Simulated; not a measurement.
## Field-gradient calculation of Be₁₂Co

- system: Be₁₂Co (I4/mmm, 13 atoms in the cell)
- method: DFT, PBE, plane waves, PAW, spin-polarised

The structure derives from a Materials Project entry.

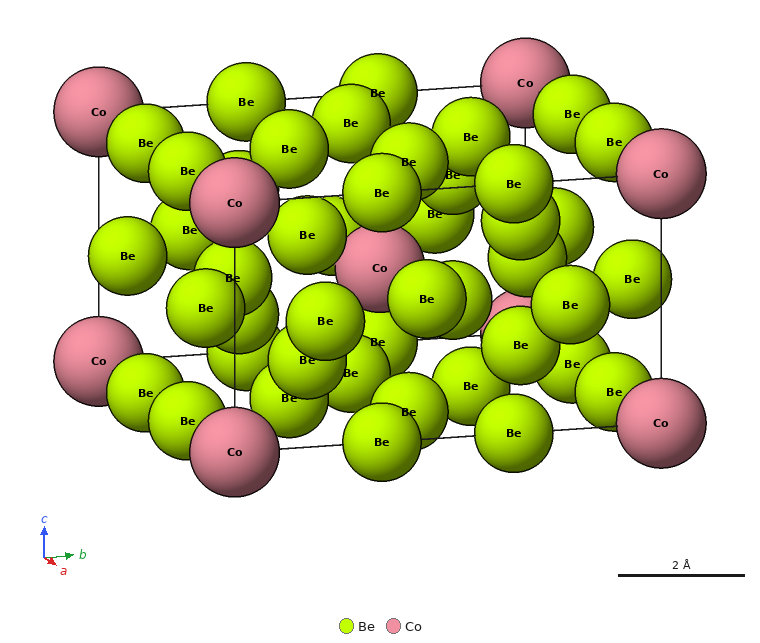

Figure 1. The structure (spheres-only view of the cell 2 times as large as that of the calculation, set on its symmetry axes, seen slightly off an axis).

Input:
```yaml
crystal:
  lattice:
    - [-3.5786939675, 3.5786939675, 2.040985285]
    - [3.5786939675, -3.5786939675, 2.040985285]
    - [3.5786939675, 3.5786939675, -2.040985285]
  atoms:
    - { symbol: Be, position: [0.0, 0.0, 0.5] }
    - { symbol: Be, position: [0.5, 0.5, 0.5] }
    - { symbol: Be, position: [0.0, 0.5, 0.0] }
    - { symbol: Be, position: [0.5, 0.0, 0.0] }
    - { symbol: Be, position: [0.34548764, 0.0, 0.34548764] }
    - { symbol: Be, position: [0.65451236, 0.0, 0.65451236] }
    - { symbol: Be, position: [0.0, 0.65451236, 0.65451236] }
    - { symbol: Be, position: [0.0, 0.34548764, 0.34548764] }
    - { symbol: Be, position: [0.28718488, 0.5, 0.78718488] }
    - { symbol: Be, position: [0.71281512, 0.5, 0.21281512] }
    - { symbol: Be, position: [0.5, 0.71281512, 0.21281512] }
    - { symbol: Be, position: [0.5, 0.28718488, 0.78718488] }
    - { symbol: Co, position: [0.0, 0.0, 0.0], spin: 2.0 }
magnetization:
  spin_polarized: true
kpoints:
  mp_grid: { grid: [9, 9, 9] }
scf:
  occupations: { method: fermi_dirac, width: 0.05 }
  lower_state_search: light
hamiltonian:
  xc: pbe
  pseudopotentials: { kind: paw }
output:
  forces: true
  stress: true
  populations: true
  efg:
    quadrupole_moments_barn: { Be: 0.05288, Co: 0.42 }
    contact_densities: true
```

Machine: 1 thread of Intel Xeon @ 2.50GHz (Skylake/Cascade Lake), 64 GiB of memory available, shared host.

Command:
```bash
dft run input.yaml --threads 1 --pin off --max-ram 2560MiB --backend cpu --events-out ev --progress --plain --runs-dir out
```

What the program printed:
```
Engine: dft, x86_64-unknown-linux-gnu
Pseudopotentials: kind: paw
Pseudopotential: Be, paw, valence charge 2, recommended cutoff 420 eV (normal), Be.paw
Pseudopotential: Co, paw, valence charge 17, recommended cutoff 420 eV (normal), Co.paw
Functional definition: PBE
  parameter kappa = 0.804
  parameter beta = 0.06672455060314922
  exchange = pbe_x(kappa = kappa, mu = beta*pi^2/3)
  correlation = pbe_c(beta = beta)
Crystal: 13 atoms, lattice volume = 104.556 Å³
Basis set: ecut = 420 eV, 2051 PW (Γ), exchange–correlation on 80×80×80 points (8 copies of the dense FFT grid, shifted against one another)
Bands: 35, of which v1, the nominal top of the filled ones, is band 21 counted from 1 (20 counted from 0)
Symmetry: 16 space group operations
Space group: I4/mmm (ITA 139), of the structure as read, at distance tolerance 4.7e-5 Å
Magnetic group: BNS 139.531 (UNI 1191), of the structure as read, at distance tolerance 4.7e-5 Å
k-points: 75 of 729
Non-local potential: Be, projectors of the file, l = 0: 2, l = 1: 2, l = 2: 1
Non-local potential: Co, projectors of the file, l = 0: 3, l = 1: 2, l = 2: 3, l = 3: 1
PAW form: soft (Blöchl's): semilocal exchange-correlation on the pseudo side does not see the compensation charge
PAW one-centre angular grid: Be, 110 points (default); XC on 64 Gauss nodes
PAW one-centre angular grid: Co, 590 points (default); XC on 64 Gauss nodes
Initial density: superposition of atomic densities (chi_scale 0.1, normalization cell)
Starting moments: Σ|m| = 2 μB on 1 of 13 sites
Initial wavefunctions: pseudopotential atomic-orbital guess
Functional: x = pbe(κ = 0.804, μ = 0.2195149727645171), c = pbe(β = 0.06672455060314922)
SCF iter   1: F=—  HF=-6242.042944 eV  |F-HF|=—  |Δ(HF+E_count)|=         —  Δρ=1.10e-1 (↑1.10e-1 ↓2.52e-2)  dr2=1.01e1  dr2_m=4.01e0  M=0.271 μB ∫|m|=0.725 μB  β_m=0.30  ethr=3.10e-3  ⟨swp⟩=7.5  Hψ=29913  notcnv=0  defer=111
Mixer restart at iter 1: flushing history
preconditioner: auto → Kerker (q_TF=auto, 2.334 Å⁻¹)  [metal: Δε(μ)=0.014 eV  Ē_g=8.796 eV  σ=0.050 eV  W_gap=0.07  n_scr=16 (ndim 8)  ℏωp=20.9 eV  f_vac=0.000  D(μ)=2.31/eV (n_scr^D=16)]
spin=Collinear: Kerker preconditioning applied to the charge; magnetization (m = ρ↑ − ρ↓) channel mixes plain (no charge-response kernel on spin).
SCF iter   2: F=—  HF=-6239.294699 eV  |F-HF|=—  |Δ(HF+E_count)|=    2.75e0  Δρ=5.93e-2 (↑5.93e-2 ↓3.38e-2)  dr2=3.01e0  dr2_m=1.92e0  M=0.277 μB ∫|m|=0.741 μB  β_m=0.49  ethr=3.10e-3  ⟨swp⟩=2.3  Hψ=10883  notcnv=0  defer=863
SCF iter   3: F=—  HF=-6238.439565 eV  |F-HF|=—  |Δ(HF+E_count)|=   8.55e-1  Δρ=2.67e-2 (↑2.41e-2 ↓2.67e-2)  dr2=2.22e-1  dr2_m=5.96e-1  M=0.115 μB ∫|m|=0.410 μB  β_m=0.67  ethr=3.10e-3  ⟨swp⟩=3.1  Hψ=9783  notcnv=0  defer=848
SCF iter   4: F=—  HF=-6239.428495 eV  |F-HF|=—  |Δ(HF+E_count)|=   9.89e-1  Δρ=1.80e-2 (↑1.01e-2 ↓1.80e-2)  dr2=9.10e-1  dr2_m=1.56e-2  M=0.020 μB ∫|m|=0.115 μB  β_m=0.84  ethr=5.42e-4  ⟨swp⟩=2.1  Hψ=10023  notcnv=0  defer=848
SCF iter   5: F=—  HF=-6239.832075 eV  |F-HF|=—  |Δ(HF+E_count)|=   4.04e-1  Δρ=3.03e-3 (↑3.03e-3 ↓2.35e-3)  dr2=4.54e-2  dr2_m=5.79e-4  M=0.005 μB ∫|m|=0.024 μB  β_m=0.92  ethr=5.42e-4  ⟨swp⟩=3.0  Hψ=11208  notcnv=0  defer=838
SCF iter   6: F=—  HF=-6239.819594 eV  |F-HF|=—  |Δ(HF+E_count)|=   1.25e-2  Δρ=2.54e-3 (↑7.92e-4 ↓2.54e-3)  dr2=1.99e-2  dr2_m=1.58e-3  M=0.005 μB ∫|m|=0.022 μB  β_m=0.96  ethr=1.11e-4  ⟨swp⟩=3.1  Hψ=10485  notcnv=0  defer=835
SCF iter   7: F=—  HF=-6239.818495 eV  |F-HF|=—  |Δ(HF+E_count)|=   1.10e-3  Δρ=6.81e-4 (↑6.81e-4 ↓1.24e-4)  dr2=3.00e-4  dr2_m=1.14e-4  M=0.001 μB ∫|m|=0.005 μB  β_m=0.98  ethr=4.85e-5  ⟨swp⟩=2.1  Hψ=8494  notcnv=0  defer=879
SCF iter   8: F=—  HF=-6239.818773 eV  |F-HF|=—  |Δ(HF+E_count)|=   2.78e-4  Δρ=4.53e-4 (↑4.53e-4 ↓2.52e-4)  dr2=4.06e-4  dr2_m=9.81e-6  M=0.001 μB ∫|m|=0.002 μB  β_m=0.99  ethr=7.32e-7  ⟨swp⟩=2.0  Hψ=8366  notcnv=0  defer=873
SCF iter   9: F=—  HF=-6239.818987 eV  |F-HF|=—  |Δ(HF+E_count)|=   2.14e-4  Δρ=1.27e-4 (↑1.27e-4 ↓3.01e-5)  dr2=2.56e-5  dr2_m=2.30e-6  M=0.000 μB ∫|m|=0.001 μB  β_m=0.99  ethr=7.32e-7  ⟨swp⟩=2.2  Hψ=8172  notcnv=0  defer=873
SCF iter  10: F=—  HF=-6239.819005 eV  |F-HF|=—  |Δ(HF+E_count)|=   1.81e-5  Δρ=4.03e-5 (↑2.54e-5 ↓4.03e-5)  dr2=3.03e-6  dr2_m=5.59e-8  M=-0.000 μB ∫|m|=0.000 μB  β_m=0.88  ethr=6.24e-8  ⟨swp⟩=2.1  Hψ=7625  notcnv=0  defer=873
SCF iter  11: F=—  HF=-6239.819006 eV  |F-HF|=—  |Δ(HF+E_count)|=   8.05e-7  Δρ=4.57e-6 (↑3.54e-6 ↓4.57e-6)  dr2=4.83e-8  dr2_m=4.20e-10  M=0.000 μB ∫|m|=0.000 μB  β_m=0.91  ethr=7.39e-9  ⟨swp⟩=2.0  Hψ=8390  notcnv=0  defer=873
SCF iter  12: F=—  HF=-6239.819006 eV  |F-HF|=—  |Δ(HF+E_count)|=   5.62e-8  Δρ=1.85e-6 (↑1.44e-6 ↓1.85e-6)  dr2=9.98e-9  dr2_m=4.51e-11  M=0.000 μB ∫|m|=0.000 μB  β_m=0.96  ethr=1.18e-10  ⟨swp⟩=2.3  Hψ=7733  notcnv=0  defer=873
SCF iter  13: F=—  HF=-6239.819006 eV  |F-HF|=—  |Δ(HF+E_count)|=   1.00e-8  Δρ=5.48e-7 (↑5.14e-7 ↓5.48e-7)  dr2=1.14e-9  dr2_m=7.14e-13  M=0.000 μB ∫|m|=0.000 μB  β_m=0.98  ethr=2.43e-11  ⟨swp⟩=2.2  Hψ=7757  notcnv=0  defer=873
SCF iter  14: F=-6239.819006 eV  HF=-6239.819006 eV  |F-HF|=8.99e-10  |Δ(HF+E_count)|=   1.04e-9  Δρ=5.21e-7 (↑5.04e-7 ↓5.21e-7)  dr2=9.96e-10  dr2_m=1.25e-13  M=0.000 μB ∫|m|=0.000 μB  ethr=2.79e-12  ⟨swp⟩=7.8  Hψ=23249  notcnv=0
SCF 1 converged in 14 iterations: F = -6239.819006 eV  dr2 = 9.96e-10
  greatest PAW one-centre occupation: 1.000 electrons in one spin orbital (limit 2), on the Co atom at site 12 (counted from 0), in its partial waves of l = 1
```

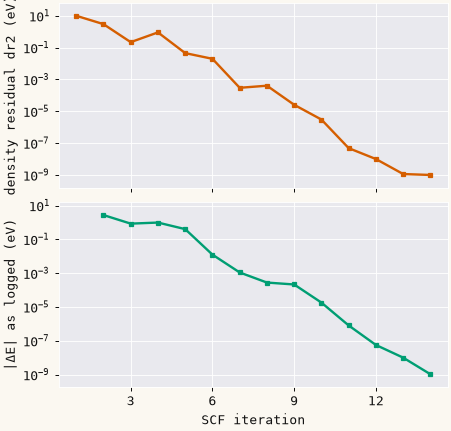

Figure 2. Convergence of the self-consistent field: density residual dr2 and size of the energy change against the SCF iteration. The residual comes down, with one marked jump up, by a factor of about 4, at step 4.

```
WARN: the starting moments were not kept: the SCF closed with an absolute magnetisation of 5.6e-7 μB, where they sum to 2 μB in size (1 site). That is at most 0.1 of that sum. Measured as dr2_m measures the in/out step, that magnetisation stands 3.9e-14 eV from none, at or under the dr2_threshold of 1.0e-7 eV: it is no larger than a step whose dr2_m would equal this threshold. The system may hold no moment; this SCF shows only that its start led to no more than that. To try another start: raise the starting moments (crystal.atoms[].spin, magnetization.per_species, magnetization.initial_magnetization, or on a non-collinear deck that types none of these the spinor_matrix: blocks that start its atoms; where the total moment is fixed, keep their sum and leave initial_magnetization as it is; typed ones take the place of any that the run laid by itself, positive ones on a crystal's lanthanoids without a Hubbard term where scf.initial_density.shell_occupations: [] is typed) or, if the notice of its spin-set hold's release reads "site moments contracting" or "site moments show no strong build", lengthen the hold (scf.mixing.spin_hold: { on: { confirm: 4 } }). Each may lead to a state that holds a moment. A second SCF, from the converged charge density, with the starting moments and any scf.initial_density.shell_occupations laid on it anew, would have followed, and was not run: the deck does not ask for one (magnetization.retry_lost_moments is false, the default). To let it run, set magnetization.retry_lost_moments: true and run the deck again, where that key's refused combinations let it; where memory then withholds it, that run's warning says so.
SCF converged after 14 iterations
Magnetization: 0.0000 μB (20.5000 up, 20.5000 down)
Absolute magnetization: 0.0000 μB (∫|ρ↑−ρ↓|, with the PAW one-centre terms)
Spin contamination: 0.0000 ħ² per cell (⟨S²⟩ above its minimum at these occupations)
Per-site moments (μB) at R_I (Å): [(1.0634236067214937e-8, 0.8419064300625001), (1.063423594467369e-8, 0.8419064300625001), (1.0634235890520272e-8, 0.8419064300625001), (1.0634235976673583e-8, 0.8419064300625001), (6.47789254605311e-9, 0.8952543428379411), (6.477892542346961e-9, 0.895254342837941), (6.477892666284282e-9, 0.895254342837941), (6.477892644497578e-9, 0.8952543428379411), (-4.298169725185451e-10, 0.856769737135189), (-4.2981695886237615e-10, 0.856769737135189), (-4.298169980576782e-10, 0.856769737135189), (-4.2981695720119167e-10, 0.856769737135189), (9.984935781457962e-8, 1.0200254898188945)]
Free energy (F): -6239.819006 eV
Harris-Foulkes:  -6239.819006 eV  (|F-HF|=8.99e-10)
Internal energy: -6239.802974 eV  (E = F + TS)
E sigma→0 (E₀):  -6239.810990 eV
Entropy (-TS):   -0.016031 eV (-1.233 meV/atom)
Fermi energy:    9.093482 eV
--- Per-component energies (eV) ---
  E_band       = -306.864910
  E_kinetic    = 706.853051
  E_local      = -4704.989212  (includes V_loc(G=0)·N_el)
  E_nonlocal   = 510.532559
  E_hartree    = 2070.872882
  E_xc         = -397.025592
  E_vxc        = -455.570607  (∫ρ·V_xc dr)
  E_paw        = -2230.300618  (= ΣΔE_a)
  E_vpaw       = -505.433670  (= ΣTr[D̂ρ^β])
  E_aug_tail   = 0.000090  (compensation charges beyond the density's cutoff)
  E_ewald      = -2195.746133
  E_smearing   = -0.016031  (= −TS)
  E_closure    = -0.000000  (closes the sum)
  Σ components = -6239.819006   (vs F -6239.819006, Δ=0.00e0)
--- Forces (eV/Å), atoms counted from 1 ---
  atom   1  Be     0.00000000    -0.00000000    -0.00000000
  atom   2  Be     0.00000000    -0.00000000     0.00000000
  atom   3  Be     0.00000000    -0.00000000     0.00000000
  atom   4  Be     0.00000000    -0.00000000    -0.00000000
  atom   5  Be    -0.00000000    -0.04398016     0.00000000
  atom   6  Be     0.00000000     0.04398016    -0.00000000
  atom   7  Be     0.04398016    -0.00000000     0.00000000
  atom   8  Be    -0.04398016    -0.00000000    -0.00000000
  atom   9  Be     0.00000000    -0.04258455    -0.00000000
  atom  10  Be     0.00000000     0.04258455     0.00000000
  atom  11  Be     0.04258455     0.00000000     0.00000000
  atom  12  Be    -0.04258455     0.00000000     0.00000000
  atom  13  Co     0.00000000     0.00000000     0.00000000
  max |Σ_I F_I| component: 2.78e-17 eV/Å
--- Stress (GPa, compression-positive) ---
       -0.033912      -0.000000       0.000000
       -0.000000      -0.033912      -0.000000
        0.000000      -0.000000       0.128215
  P = ⅓ Tr σ = 0.0201 GPa (0.201 kbar)
--- PAW observables at the nuclei: V_zz in 10²¹ V/m², potentials from the cell's mean, atoms counted from 1 ---
  atom   1  Be V_zz =    +0.300966   η = 0.5450   by run symmetry: allowed   C_q = +0.3848 MHz
            electrostatic potential = -244.518909 V   contact ρ = 238.827845 e/Å³   contact ρ_s (e/Å³): all electrons +0.000000, valence +0.000000
  atom   2  Be V_zz =    +0.300966   η = 0.5450   by run symmetry: allowed   C_q = +0.3848 MHz
            electrostatic potential = -244.518909 V   contact ρ = 238.827845 e/Å³   contact ρ_s (e/Å³): all electrons +0.000000, valence +0.000000
  atom   3  Be V_zz =    +0.300966   η = 0.5450   by run symmetry: allowed   C_q = +0.3848 MHz
            electrostatic potential = -244.518909 V   contact ρ = 238.827845 e/Å³   contact ρ_s (e/Å³): all electrons +0.000000, valence +0.000000
  atom   4  Be V_zz =    +0.300966   η = 0.5450   by run symmetry: allowed   C_q = +0.3848 MHz
            electrostatic potential = -244.518909 V   contact ρ = 238.827845 e/Å³   contact ρ_s (e/Å³): all electrons +0.000000, valence +0.000000
  atom   5  Be V_zz =    -0.162858   η = 0.7279   by run symmetry: allowed   C_q = -0.2082 MHz
            electrostatic potential = -243.438046 V   contact ρ = 238.624483 e/Å³   contact ρ_s (e/Å³): all electrons -0.000000, valence -0.000000
  atom   6  Be V_zz =    -0.162858   η = 0.7279   by run symmetry: allowed   C_q = -0.2082 MHz
            electrostatic potential = -243.438046 V   contact ρ = 238.624483 e/Å³   contact ρ_s (e/Å³): all electrons -0.000000, valence -0.000000
  atom   7  Be V_zz =    -0.162858   η = 0.7279   by run symmetry: allowed   C_q = -0.2082 MHz
            electrostatic potential = -243.438046 V   contact ρ = 238.624483 e/Å³   contact ρ_s (e/Å³): all electrons -0.000000, valence -0.000000
  atom   8  Be V_zz =    -0.162858   η = 0.7279   by run symmetry: allowed   C_q = -0.2082 MHz
            electrostatic potential = -243.438046 V   contact ρ = 238.624483 e/Å³   contact ρ_s (e/Å³): all electrons -0.000000, valence -0.000000
  atom   9  Be V_zz =    +0.271529   η = 0.9047   by run symmetry: allowed   C_q = +0.3472 MHz
            electrostatic potential = -244.023481 V   contact ρ = 238.723946 e/Å³   contact ρ_s (e/Å³): all electrons -0.000000, valence -0.000000
  atom  10  Be V_zz =    +0.271529   η = 0.9047   by run symmetry: allowed   C_q = +0.3472 MHz
            electrostatic potential = -244.023481 V   contact ρ = 238.723946 e/Å³   contact ρ_s (e/Å³): all electrons -0.000000, valence -0.000000
  atom  11  Be V_zz =    +0.271529   η = 0.9047   by run symmetry: allowed   C_q = +0.3472 MHz
            electrostatic potential = -244.023481 V   contact ρ = 238.723946 e/Å³   contact ρ_s (e/Å³): all electrons -0.000000, valence -0.000000
  atom  12  Be V_zz =    +0.271529   η = 0.9047   by run symmetry: allowed   C_q = +0.3472 MHz
            electrostatic potential = -244.023481 V   contact ρ = 238.723946 e/Å³   contact ρ_s (e/Å³): all electrons -0.000000, valence -0.000000
  atom  13  Co V_zz =    +0.132172   η = 0.0000   by run symmetry: allowed   C_q = +1.3423 MHz
            electrostatic potential = -3383.048874 V   contact ρ = 114680.610018 e/Å³   contact ρ_s (e/Å³): all electrons -0.000002, valence -0.000002
--- Band table (eV; the first three rows and the last of 150) ---
  k-point 0 ↑: bands = ["-85.8938", "-49.1992", "-49.1677", "-49.1677", "-1.9169", "1.7551", "2.4876", "2.4876", "2.9245", "5.2429", "5.2429", "5.5852", "5.8239", "5.8239", "6.1738", "6.1738", "6.3015", "6.4329", "6.9673", "7.9844", "8.5845", "9.2925", "9.2925", "10.2777", "11.9560", "12.3482", "14.6076", "14.6979", "15.3226", "15.7687", "15.9863", "15.9863", "17.2530", "17.9221", "18.2736"]
  k-point 1 ↑: bands = ["-85.8938", "-49.1992", "-49.1677", "-49.1677", "-1.8630", "1.3730", "2.3619", "2.5284", "3.5591", "5.0181", "5.0302", "5.3930", "5.7203", "5.7521", "6.1623", "6.4395", "6.4979", "6.6729", "6.9131", "8.0241", "8.6686", "9.2658", "9.4635", "10.4209", "12.0453", "12.4367", "14.0878", "14.4441", "15.1751", "15.6086", "16.1041", "16.1174", "16.8689", "17.8179", "17.8335"]
  k-point 2 ↑: bands = ["-85.8938", "-49.1992", "-49.1677", "-49.1677", "-1.7017", "0.6822", "2.4728", "2.6483", "4.4523", "4.5835", "4.6015", "5.1268", "5.5182", "5.6977", "6.1300", "6.8021", "6.8574", "6.9140", "7.0281", "8.0840", "8.9110", "9.1808", "9.9135", "10.6739", "12.3135", "12.7611", "13.2412", "13.9514", "14.7148", "15.0454", "15.7090", "16.0763", "16.4954", "17.1869", "17.3422"]
  k-point 74 ↓: bands = ["-85.8938", "-49.1992", "-49.1677", "-49.1677", "-0.2579", "0.1869", "0.3279", "0.9558", "4.4624", "4.7716", "5.1685", "6.1574", "6.2531", "6.2871", "6.3043", "6.6857", "6.7538", "9.0738", "9.1671", "9.2380", "9.4937", "10.1732", "10.1933", "10.4088", "11.5500", "11.6179", "11.8447", "12.5483", "13.5834", "13.6256", "13.6747", "13.7307", "14.6562", "14.8915", "15.8459"]
--- Löwdin populations: 13 sites ---
  site symbol       q [e]    m [muB]
     0     Be      1.2747     0.0000
     1     Be      1.2747     0.0000
     2     Be      1.2747     0.0000
     3     Be      1.2747     0.0000
     4     Be      1.2528    -0.0000
     5     Be      1.2528    -0.0000
     6     Be      1.2528    -0.0000
     7     Be      1.2528    -0.0000
     8     Be      1.2419    -0.0000
     9     Be      1.2419    -0.0000
    10     Be      1.2419    -0.0000
    11     Be      1.2419    -0.0000
    12     Co     17.3428     0.0000
  spilling = 0.209257 (of n_electrons = 41.000000)
```

File populations.tsv:
```
# site	symbol	l	j	q_up	q_dn
# orbitals = lowdin
# n_electrons = 41.000000
# spilling = 0.209257
0	Be	0_2S	-	0.637366	0.637366
1	Be	0_2S	-	0.637366	0.637366
2	Be	0_2S	-	0.637366	0.637366
3	Be	0_2S	-	0.637366	0.637366
4	Be	0_2S	-	0.626387	0.626387
5	Be	0_2S	-	0.626387	0.626387
6	Be	0_2S	-	0.626387	0.626387
7	Be	0_2S	-	0.626387	0.626387
8	Be	0_2S	-	0.620958	0.620958
9	Be	0_2S	-	0.620958	0.620958
10	Be	0_2S	-	0.620958	0.620958
11	Be	0_2S	-	0.620958	0.620958
12	Co	0_3S	-	0.997457	0.997457
12	Co	0_4S	-	0.549133	0.549133
12	Co	1_3P	-	2.999472	2.999472
12	Co	2_3D	-	4.125331	4.125331
```

Results in brief:

```json
{"quantity": "outcome", "value": "converged"}
{"quantity": "space group (tolerance 0.01 Å)", "value": "I4/mmm (139)"}
{"quantity": "electrons treated", "value": "41"}
{"quantity": "free energy", "value": "−6239.8190 eV"}
{"quantity": "Fermi energy", "value": "9.093 eV"}
{"quantity": "net moment of the cell", "value": "0.00 μB"}
{"quantity": "integrated absolute moment", "value": "0.00 μB"}
{"quantity": "pressure", "value": "0.02 GPa"}
{"quantity": "field gradient V_zz (10²¹ V/m²)", "value": "Be 0.30, Be 0.30, Be 0.30, Be 0.30, Be −0.16, Be −0.16, Be −0.16, Be −0.16 (the first 8 of 13 sites)"}
{"quantity": "largest force (length of the vector)", "value": "0.044 eV/Å"}
{"quantity": "wall time", "value": "63 s"}
{"quantity": "peak memory", "value": "0.79 GiB"}
```

Remarks:

Settings chosen away from the usual ones: scf.lower_state_search = "light". The program warns: some starting moments were not kept.
